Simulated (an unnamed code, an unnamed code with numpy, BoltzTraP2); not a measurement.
## BP: Seebeck coefficient, 300 K against p-type doping, fitted and tested on a withheld row

System: BP, 2 B and 2 P in the cell, space group P6_3mc. Cell as run: a = 3.158, b = 3.158, c = 5.241 Å, angles 90.0, 90.0, 120.0°, 4 atoms. From the study “BP: band edges, effective masses and transport”.

Method: DFT LDA, scalar-relativistic, plane waves, PAW (unnamed code). Settings shared by all rows: cutoff 420 eV. Semilocal functionals usually give gaps that are too small, and light masses that are too light along with them.

Boltzmann transport in rigid bands with a constant relaxation time, without phonon drag. Mean of the diagonal.

Computed values, one withheld:

```tsv
p-type doping (cm⁻³)	Seebeck coefficient, 300 K (μV/K)
1.000e17	651.0
1.000e18	452.9
3.000e18	?
1.000e19	258.2
3.000e19	171.5
1.000e20	93.8
3.000e20	48.7
1.000e21	25.1
```

**Question.** Fit the rows given and predict the Seebeck coefficient, 300 K at p-type doping = 3.000e18 cm⁻³.

**Law.** For a non-degenerate semiconductor the Seebeck coefficient moves by (k/e) ln 10 = 198 μV/K for each decade of carriers, a straight line in log10 n. Only rows with |S| over 200 μV/K (a picked bound, near the onset of degeneracy) and past any maximum of |S| are used. In symbols, S = c0 + c1 log10 n, with Seebeck coefficient, 300 K in μV/K.

**Fit.** Least squares on 3 rows: the means are 18 for log10 n and 454.033 for the value; the sums about the means are Sxx = 2 and Sxy = -392.8. So c1 = Sxy/Sxx = -196.4 and c0 = 454.033 − c1 × 18 = 3989.23.

```tsv
p-type doping (cm⁻³)	log10 n	computed	fit	computed − fit
1.000e17	17	651.0	650.43	0.57
1.000e18	18	452.9	454.03	-1.13
1.000e19	19	258.2	257.63	0.57
```

The slope is -196 μV/K a decade, 99 % of the non-degenerate 198.

**Prediction.** At p-type doping = 3.000e18 cm⁻³, log10 n = 18.477, so the law predicts 360.35 μV/K. The computed value is 359.1 μV/K, 1.25 below the prediction (0.3 % of it). The row lies between fitted rows, so this is an interpolation.

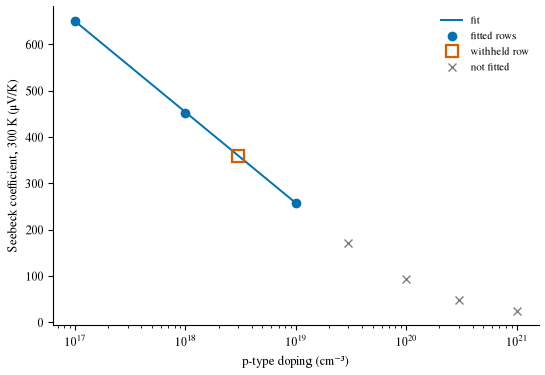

The rows, the fitted law and the withheld row.

Wall times in the study that this comes from, which may hold more runs than are used here (unnamed code, LDA, BP, 4 atoms, cutoff 420 eV), all on 2 threads of Intel Xeon Platinum 8259CL at 2.50GHz (Skylake/Cascade Lake), shared host:

| run | k-mesh | dense mesh | runs | wall time |
| --- | --- | --- | --- | --- |
| SCF | 6×6×4 | – | 1 | 4.6 s |
| cell relaxation | 12×12×6 | – | 2 | 4.7 to 14 s each |
| SCF, dense-mesh levels and bands, from a saved state | 12×12×6 | 24×24×12 | 1 | 11 s |
| SCF and states at listed k-points, from a saved state | 12×12×6 | – | 1 | 5.8 s |

[Launcher and loader lines and one remark on files are left out of these logs.]

[Logs are printed without paths, hosts, clocks, repeated set-up lines and the standing remarks that a program may print on its own settings, such as how far it seeks lower states.]

[Hosts, paths, dates, database ids (printed as entryN), source tags and the programs' standing remarks are cut or masked in the printed files.]
